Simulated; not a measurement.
## Magnetic state of FeBr3 from several starts

Wanted: the moments of FeBr3 and the energy of each order that was tried.

Method: PBEsol with U = 4.5 eV on Fe d; plane-wave spin-polarised DFT, collinear, default PAW files, self-consistent single point.

## 1. Set-up

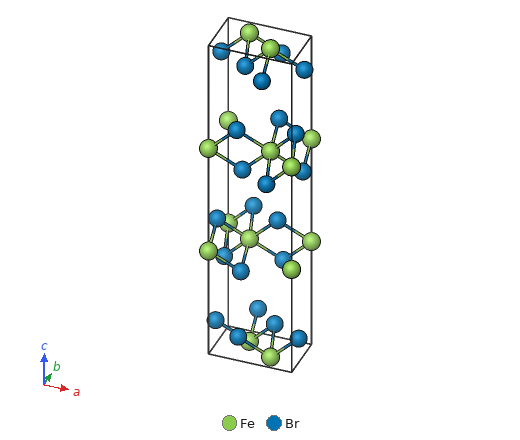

The cell as given, slightly off an axis (iron green, bromine blue). This picture shows the conventional cell, with its axes. Bonds to atoms that aren't drawn are left out. Some periodic images of atoms are drawn too.

## 2. Run 1 (ferro ++)

The first start has every moment pointing the same way.

Input file input.yaml:

```yaml
crystal:
  lattice:
    - [3.2408178615, 1.8710870647, 6.3174083136]
    - [-3.2408178615, 1.8710870647, 6.3174083136]
    - [0.0, -3.7421741295, 6.3174083136]
  atoms:
    - { symbol: Fe, position: [0.33369938, 0.33369938, 0.33369938], spin: 4.0 }
    - { symbol: Fe, position: [0.66630062, 0.66630062, 0.66630062], spin: 4.0 }
    - { symbol: Br, position: [0.72021008, 0.43463249, 0.0765085] }
    - { symbol: Br, position: [0.0765085, 0.72021008, 0.43463249] }
    - { symbol: Br, position: [0.43463249, 0.0765085, 0.72021008] }
    - { symbol: Br, position: [0.27978992, 0.56536751, 0.9234915] }
    - { symbol: Br, position: [0.9234915, 0.27978992, 0.56536751] }
    - { symbol: Br, position: [0.56536751, 0.9234915, 0.27978992] }
magnetization:
  spin_polarized: true
kpoints:
  mp_grid: { grid: [4, 4, 4] }
hamiltonian:
  xc: pbesol
  hubbard:
    sites: [{ species: Fe, l: d, u_eff: 4.5 }]
    projectors: ortho-atomic
scf:
  occupations: { method: fermi_dirac, width: 0.1 }
checkpoint:
  write: ground.run
  compress: false
  write_wavefunctions: false
  write_every: 100000
output:
  write_density: true
  write_potential: true
  elf: true
  volumetric_format: npy
```

Launch:

```bash
dft run input.yaml --threads 4 --pin off --max-ram 8192MiB --backend cpu --events-out ev --progress --plain --runs-dir out
```

Numbers of over 12 decimals in the logs are rounded to 6 here.

The program printed:

```text
Engine: dft, aarch64-unknown-linux-gnu
Pseudopotentials: kind: paw
Pseudopotential: Fe, paw, valence charge 16, recommended cutoff 420 eV (normal), Fe.paw
Pseudopotential: Br, paw, valence charge 7, recommended cutoff 420 eV (normal), Br.paw
Functional definition: PBEsol
  exchange = pbesol_x
  correlation = pbesol_c
Crystal: 8 atoms, lattice volume = 229.847 Å³
Basis set: ecut = 420 eV, 4527 PW (Γ)
Bands: 50, of which v1, the nominal top of the filled ones, is band 37 counted from 1 (36 counted from 0)
Symmetry: 6 space group operations
Space group: R-3 (ITA 148), of the structure as read, at distance tolerance 6.1e-5 Å
Magnetic group: BNS 148.17 (UNI 1247), of the structure as read, at distance tolerance 6.1e-5 Å
k-points: 14 of 64
Non-local potential: Fe, projectors of the file, l = 0: 3, l = 1: 2, l = 2: 3, l = 3: 1
Non-local potential: Br, projectors of the file, l = 0: 2, l = 1: 2, l = 2: 2
PAW form: soft (Blöchl's): semilocal exchange-correlation on the pseudo side does not see the compensation charge
PAW frozen core: Fe, regenerated for the run's functional, and the local potential with it (the file was generated under x = pbe(κ = 0.804, μ = 0.219515), c = pbe(β = 0.066725))
PAW frozen core: Br, regenerated for the run's functional, and the local potential with it (the file was generated under x = pbe(κ = 0.804, μ = 0.219515), c = pbe(β = 0.066725))
PAW one-centre angular grid: Fe, 590 points (default); XC on 64 Gauss nodes
PAW one-centre angular grid: Br, 110 points (default); XC on 64 Gauss nodes
Initial density: superposition of atomic densities (chi_scale 0.1, normalization cell, long waves kept (reshape's long-wave potential 0.09 eV rms))
Starting moments: Σ|m| = 8 μB on 2 of 8 sites
Initial wavefunctions: pseudopotential atomic-orbital guess
Functional: x = pbesol(κ = 0.804, μ = 0.123457), c = pbesol(β = 0.046)
SCF iter   1: F=—  HF=-25316.767259 eV  |F-HF|=—  |Δ(HF+E_count)|=         —  Δρ=1.12e-1 (↑1.82e-2 ↓1.12e-1)  dr2=5.84e1  dr2_m=5.04e0  M=6.067 μB ∫|m|=6.096 μB  β_m=0.30  ethr=3.10e-3  ⟨swp⟩=9.5  Hψ=6669  notcnv=0  defer=39
preconditioner: auto → Kerker (q_TF=auto, 2.259 Å⁻¹)  [metal: Δε(μ)=0.002 eV  Ē_g=9.962 eV  σ=0.100 eV  W_gap=0.00  n_scr=46 (ndim 8)  ℏωp=18.7 eV  f_vac=0.057  D(μ)=17.14/eV (n_scr^D=192)]
spin=Collinear: Kerker preconditioning applied to the charge; magnetization (m = ρ↑ − ρ↓) channel mixes plain (no charge-response kernel on spin).
SCF iter   2: F=—  HF=-25317.446979 eV  |F-HF|=—  |Δ(HF+E_count)|=   6.80e-1  Δρ=7.89e-2 (↑2.24e-2 ↓7.89e-2)  dr2=1.53e1  dr2_m=2.57e0  M=10.000 μB ∫|m|=10.003 μB  β_m=1.00  ethr=3.10e-3  ⟨swp⟩=4.0  Hψ=3525  notcnv=0  defer=72
preconditioner: auto → Resta (q_TF=auto, 2.259 Å⁻¹)  ε∞=4.2  [insulator: Δε(μ)=1.637 eV  Ē_g=10.383 eV  σ=0.100 eV  W_gap=1.00  n_scr=46 (ndim 8)  ℏωp=18.7 eV  f_vac=0.044  D(μ)=0.00/eV (n_scr^D=0)  ε∞_Penn≈4.2]
spin=Collinear: Resta preconditioning applied to the charge; magnetization (m = ρ↑ − ρ↓) channel mixes plain (no charge-response kernel on spin).
SCF iter   3: F=—  HF=-25315.288878 eV  |F-HF|=—  |Δ(HF+E_count)|=    2.16e0  Δρ=2.95e-2 (↑2.56e-2 ↓2.95e-2)  dr2=6.07e0  dr2_m=1.46e-2  M=9.999 μB ∫|m|=10.008 μB  β_m=0.30  ethr=3.10e-3  ⟨swp⟩=3.2  Hψ=3097  notcnv=0  defer=72
SCF iter   4: F=—  HF=-25315.170644 eV  |F-HF|=—  |Δ(HF+E_count)|=   1.18e-1  Δρ=1.91e-2 (↑7.12e-3 ↓1.91e-2)  dr2=7.09e-1  dr2_m=2.63e-1  M=9.889 μB ∫|m|=9.898 μB  β_m=0.30  ethr=3.10e-3  ⟨swp⟩=3.3  Hψ=3189  notcnv=0  defer=67
SCF iter   5: F=—  HF=-25315.469861 eV  |F-HF|=—  |Δ(HF+E_count)|=   2.99e-1  Δρ=4.40e-3 (↑4.40e-3 ↓3.90e-3)  dr2=4.62e-2  dr2_m=3.03e-2  M=9.988 μB ∫|m|=9.998 μB  β_m=1.00  ethr=9.57e-4  ⟨swp⟩=3.1  Hψ=2662  notcnv=0  defer=69
SCF iter   6: F=—  HF=-25315.710207 eV  |F-HF|=—  |Δ(HF+E_count)|=   2.40e-1  Δρ=2.08e-3 (↑1.89e-3 ↓2.08e-3)  dr2=2.95e-2  dr2_m=1.56e-3  M=9.995 μB ∫|m|=10.009 μB  β_m=0.30  ethr=6.24e-5  ⟨swp⟩=2.3  Hψ=2322  notcnv=0  defer=69
SCF iter   7: F=—  HF=-25315.823302 eV  |F-HF|=—  |Δ(HF+E_count)|=   1.13e-1  Δρ=2.14e-3 (↑2.14e-3 ↓9.80e-4)  dr2=3.33e-3  dr2_m=4.09e-3  M=9.996 μB ∫|m|=10.011 μB  β_m=0.30  ethr=3.99e-5  ⟨swp⟩=2.5  Hψ=2396  notcnv=0  defer=69
Mixer restart at iter 7: flushing history
spin-set hold released at iteration 7 (site moments contracting): the magnetisation degrees of freedom join the quasi-Newton model from the next iteration; the mixer history was flushed
SCF iter   8: F=—  HF=-25315.889789 eV  |F-HF|=—  |Δ(HF+E_count)|=   6.65e-2  Δρ=2.89e-3 (↑1.23e-3 ↓2.89e-3)  dr2=1.43e-2  dr2_m=7.79e-3  M=9.997 μB ∫|m|=10.011 μB  β_m=0.65  ethr=4.50e-6  ⟨swp⟩=2.0  Hψ=2479  notcnv=0  defer=69
SCF iter   9: F=—  HF=-25315.968124 eV  |F-HF|=—  |Δ(HF+E_count)|=   7.83e-2  Δρ=1.46e-3 (↑9.83e-4 ↓1.46e-3)  dr2=1.41e-3  dr2_m=2.46e-3  M=9.998 μB ∫|m|=10.013 μB  β_m=0.82  ethr=4.50e-6  ⟨swp⟩=2.0  Hψ=2708  notcnv=0  defer=69
[...]
SCF 1 converged in 15 iterations: F = -25316.004717 eV  dr2 = 1.21e-8
  greatest PAW one-centre occupation: 1.003 electrons in one spin orbital (limit 2), on the Fe atom at site 1 (counted from 0), in its partial waves of l = 1
Symmetry: 2 space group operations
k-points: 36 of 64
Initial density: read from a saved state, or passed on in memory by an earlier SCF of this step, an earlier step, the calling program or the single point that the run made first
Starting moments: Σ|m| = 8 μB on 2 of 8 sites; this step starts from the density that it was given
[...]
preconditioner: auto → Resta (q_TF=auto, 2.259 Å⁻¹)  ε∞=4.2  [insulator: Δε(μ)=0.367 eV  Ē_g=10.419 eV  σ=0.100 eV  W_gap=0.72  n_scr=46 (ndim 8)  ℏωp=18.7 eV  f_vac=0.073  D(μ)=1.49/eV (n_scr^D=2)  ε∞_Penn≈4.2]
spin=Collinear: Resta preconditioning applied to the charge; magnetization (m = ρ↑ − ρ↓) channel mixes plain (no charge-response kernel on spin).
[...]
SCF iter   4: F=—  HF=-25316.004700 eV  |F-HF|=—  |Δ(HF+E_count)|=   2.25e-4  Δρ=1.05e-4 (↑3.70e-5 ↓1.05e-4)  dr2=4.93e-5  dr2_m=4.30e-6  M=9.998 μB ∫|m|=10.013 μB  ethr=1.35e-6  ⟨swp⟩=1.0  Hψ=7706  notcnv=0
SCF iter   5: F=—  HF=-25316.004717 eV  |F-HF|=—  |Δ(HF+E_count)|=   1.74e-5  Δρ=4.98e-6 (↑4.98e-6 ↓3.84e-6)  dr2=2.13e-7  dr2_m=8.58e-9  M=9.998 μB ∫|m|=10.013 μB  ethr=6.66e-8  ⟨swp⟩=1.0  Hψ=7488  notcnv=0
SCF iter   6: F=-25316.004717 eV  HF=-25316.004717 eV  |F-HF|=6.34e-9  |Δ(HF+E_count)|=   8.67e-9  Δρ=7.46e-7 (↑7.46e-7 ↓5.72e-7)  dr2=7.64e-9  dr2_m=1.84e-10  M=9.998 μB ∫|m|=10.013 μB  ethr=1.35e-10  ⟨swp⟩=1.0  Hψ=10587  notcnv=0
SCF iter   7: F=-25316.004717 eV  HF=-25316.004717 eV  |F-HF|=6.04e-9  |Δ(HF+E_count)|=  1.60e-10  Δρ=7.41e-7 (↑7.41e-7 ↓5.59e-7)  dr2=7.31e-9  dr2_m=1.92e-10  M=9.998 μB ∫|m|=10.013 μB  ethr=1.03e-11  ⟨swp⟩=1.0  Hψ=14309  notcnv=0
SCF 2 converged in 7 iterations: F = -25316.004717 eV  dr2 = 7.31e-9
SCF iter   1: F=—  HF=-25315.016699 eV  |F-HF|=—  |Δ(HF+E_count)|=         —  Δρ=2.16e-2 (↑6.08e-4 ↓2.16e-2)  dr2=4.55e-1  dr2_m=2.49e-1  M=9.863 μB ∫|m|=9.877 μB  ethr=1.35e-6  ⟨swp⟩=1.1  Hψ=31274  notcnv=0
preconditioner: auto → Resta (q_TF=auto, 2.259 Å⁻¹)  ε∞=4.2  [insulator: Δε(μ)=0.365 eV  Ē_g=10.419 eV  σ=0.100 eV  W_gap=0.72  n_scr=46 (ndim 8)  ℏωp=18.7 eV  f_vac=0.073  D(μ)=1.49/eV (n_scr^D=2)  ε∞_Penn≈4.2]
spin=Collinear: Resta preconditioning applied to the charge; magnetization (m = ρ↑ − ρ↓) channel mixes plain (no charge-response kernel on spin).
SCF iter   2: F=—  HF=-25316.031724 eV  |F-HF|=—  |Δ(HF+E_count)|=         —  Δρ=7.73e-3 (↑1.76e-3 ↓7.73e-3)  dr2=3.18e-1  dr2_m=1.99e-2  M=9.998 μB ∫|m|=10.013 μB  ethr=1.35e-6  ⟨swp⟩=1.1  Hψ=16094  notcnv=0
SCF iter   3: F=—  HF=-25316.004677 eV  |F-HF|=—  |Δ(HF+E_count)|=   2.70e-2  Δρ=5.30e-4 (↑2.92e-4 ↓5.30e-4)  dr2=1.23e-3  dr2_m=8.10e-5  M=9.997 μB ∫|m|=10.012 μB  ethr=1.35e-6  ⟨swp⟩=1.6  Hψ=11103  notcnv=0
SCF iter   4: F=—  HF=-25316.004716 eV  |F-HF|=—  |Δ(HF+E_count)|=   3.93e-5  Δρ=2.00e-5 (↑1.08e-5 ↓2.00e-5)  dr2=1.90e-6  dr2_m=2.91e-7  M=9.998 μB ∫|m|=10.013 μB  ethr=1.35e-6  ⟨swp⟩=1.0  Hψ=7832  notcnv=0
SCF iter   5: F=-25316.004717 eV  HF=-25316.004717 eV  |F-HF|=1.96e-8  |Δ(HF+E_count)|=   1.10e-6  Δρ=1.86e-6 (↑1.86e-6 ↓1.60e-6)  dr2=2.35e-8  dr2_m=1.03e-9  M=9.998 μB ∫|m|=10.013 μB  ethr=1.35e-10  ⟨swp⟩=2.8  Hψ=11677  notcnv=0
SCF iter   6: F=-25316.004717 eV  HF=-25316.004717 eV  |F-HF|=1.94e-8  |Δ(HF+E_count)|=  2.18e-10  Δρ=1.86e-6 (↑1.86e-6 ↓1.61e-6)  dr2=2.33e-8  dr2_m=1.04e-9  M=9.998 μB ∫|m|=10.013 μB  ethr=3.18e-11  ⟨swp⟩=1.0  Hψ=14636  notcnv=0
SCF 3 converged in 6 iterations: F = -25316.004717 eV  dr2 = 2.33e-8
an SCF from another whole filling of 2 corrected shells (2 electrons), with 4 of the crystal's symmetry operations given up (36 k-points in place of 14), reached no lower state that the run goes on to. This is no proof of a minimum. Whole fillings of corrected shells: 2 of 2 tried, 0 with no close
SCF converged after 15 iterations
Magnetization: 9.9976 μB (41.9988 up, 32.0012 down)
Absolute magnetization: 10.0051 μB (∫|ρ↑−ρ↓|, with the PAW one-centre terms)
Spin contamination: 0.0125 ħ² per cell (⟨S²⟩ above its minimum at these occupations)
Per-site moments (μB) at R_I (Å): [(3.900712, 1.050555), (3.900712, 1.050555), (0.225011, 1.050555), (0.225011, 1.050555), (0.225011, 1.050555), (0.225011, 1.050555), (0.225011, 1.050555), (0.225011, 1.050555)]
Free energy (F): -25316.004717 eV
Harris-Foulkes:  -25316.004717 eV  (|F-HF|=1.46e-10)
Internal energy: -25316.002330 eV  (E = F + TS)
E sigma→0 (E₀):  -25316.003523 eV
Entropy (-TS):   -0.002387 eV (-0.298 meV/atom)
Fermi energy:    3.654139 eV
--- Per-component energies (eV) ---
  E_band       = -1079.640598
  E_kinetic    = 1468.349754
  E_local      = -9899.582898  (includes V_loc(G=0)·N_el)
  E_nonlocal   = 880.478987
  E_hartree    = 4036.203407
  E_xc         = -1791.898749
  E_vxc        = -910.712733  (∫ρ·V_xc dr)
  E_hubbard    = 3.084015  (on-site DFT+U / exact-exchange correction)
  E_vhub       = -21.323868  (the Hubbard potential's part of the band-sum identity)
  E_paw        = -15891.828767  (= ΣΔE_a)
  E_vpaw       = -669.248804  (= ΣTr[D̂ρ^β])
  E_aug_tail   = 0.001506  (compensation charges beyond the density's cutoff)
  E_ewald      = -4121.721610
  E_core_change = 0.912025  (= ΣΔE_core)
  E_smearing   = -0.002387  (= −TS)
  E_closure    = -0.000000  (closes the sum)
  Σ components = -25316.004717   (vs F -25316.004717, Δ=0.00e0)
--- Band table (eV; the first three rows and the last of 28) ---
  k-point 0 ↑: bands = [... 33 lower, 2.3047, 2.3047, 2.5428, 2.5428, 2.6021, 2.7809, 2.7809, 2.9786, ... 9 higher]
  k-point 1 ↑: bands = [... 33 lower, 1.9388, 2.0660, 2.2023, 2.4673, 2.5919, 2.6740, 2.6906, 2.8392, ... 9 higher]
  k-point 2 ↑: bands = [... 33 lower, 1.7814, 1.9490, 2.1216, 2.4140, 2.5640, 2.6633, 2.6783, 2.7405, ... 9 higher]
  k-point 13 ↓: bands = [... 33 lower, 4.3890, 4.5560, 4.5560, 5.0010, 5.1144, 5.2004, 5.2004, 5.2320, ... 9 higher]
Occupation matrices written to <dir>
```

It took 2.6 min on 4 threads of Arm Neoverse V2, shared host; peak memory 2.1 GiB; 10 min of CPU time.

Reading the cycles: dr2 is the Hartree energy of the density residual (eV), the measure of convergence; HF is the Harris–Foulkes estimate of the energy, which meets the free energy F at convergence.

Site moment by atom:

```csv
atom,site moment (μB)
Fe1,3.90
Fe2,3.90
Br3,0.23
Br4,0.23
Br5,0.23
Br6,0.23
Br7,0.23
Br8,0.23
```

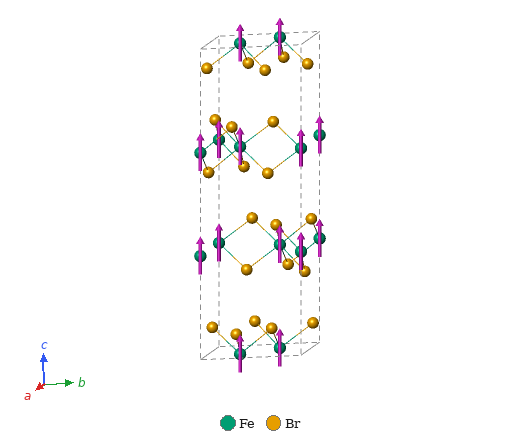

Site moment as arrows, the longest 3.90 μB. Up and down stand for the sign. Arrows give size and sign along the axis of quantisation, drawn up and down the page. Bonds to atoms that aren't drawn are left out. Some periodic images of atoms are drawn too.

The run ends ferromagnetic, with moments up to 3.90 μB.

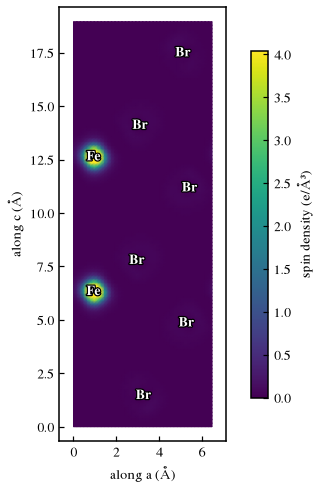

Spin density in the ac plane of the conventional cell at fractional y = 0.000, with atoms of Fe and Br within 0.2 Å of it. The map starts off the cell's origin, so that atoms lie inside it.

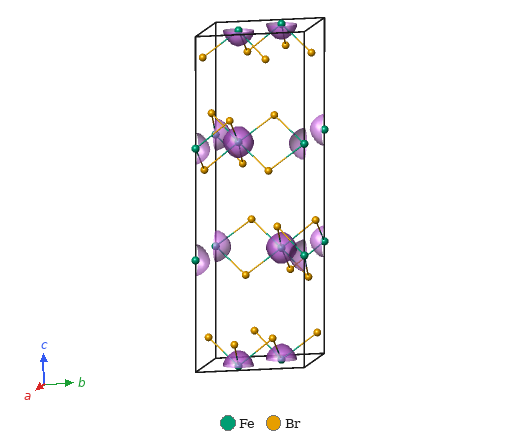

Surface of spin density = 0.25 e/Å³, which holds about 70 % of the integral of its size. Bonds to atoms that aren't drawn are left out.

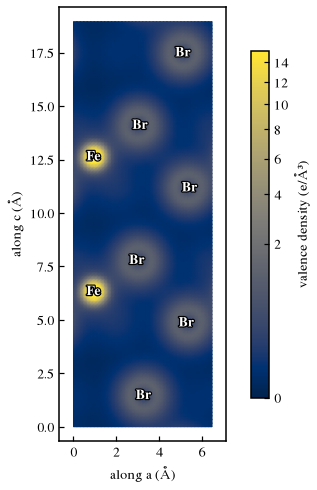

Valence density in the ac plane of the conventional cell at fractional y = 0.000, with atoms of Fe and Br within 0.2 Å of it. It is the smooth field of the valence electrons, not physical close to the nuclei. The map starts off the cell's origin, so that atoms lie inside it. The colour scale is stretched toward low values.

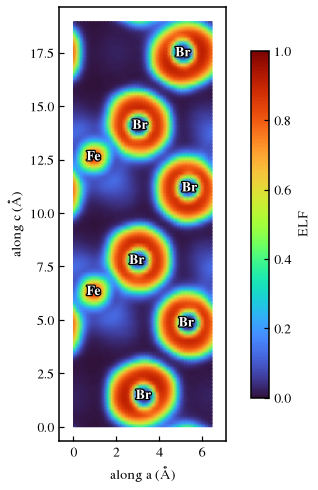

ELF in the ac plane of the conventional cell at fractional y = 0.000, with atoms of Fe and Br within 0.2 Å of it. It is the smooth field of the valence electrons, not physical close to the nuclei. The map starts off the cell's origin, so that atoms lie inside it.

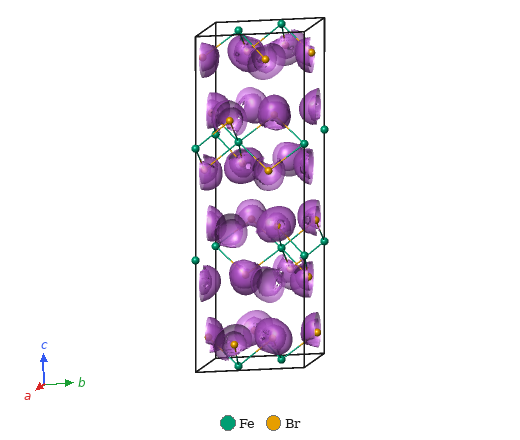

Surface of ELF = 0.84. Bonds to atoms that aren't drawn are left out.

(Part 1 of 3 ends here.)

[Logs and program files are shortened in this print: banners, set-up blocks, solver, clock and traceback lines can be left out without a mark of their own.]

[Logs are printed without paths, hosts, clocks, repeated set-up lines and the standing remarks that a program may print on its own settings, such as how far it seeks lower states.]

[Hosts, paths, dates, database ids (printed as entryN), source tags and the programs' standing remarks are cut or masked in the printed files.]

[Where a cell is said to come from a database of computed structures, the database is the Materials Project.]
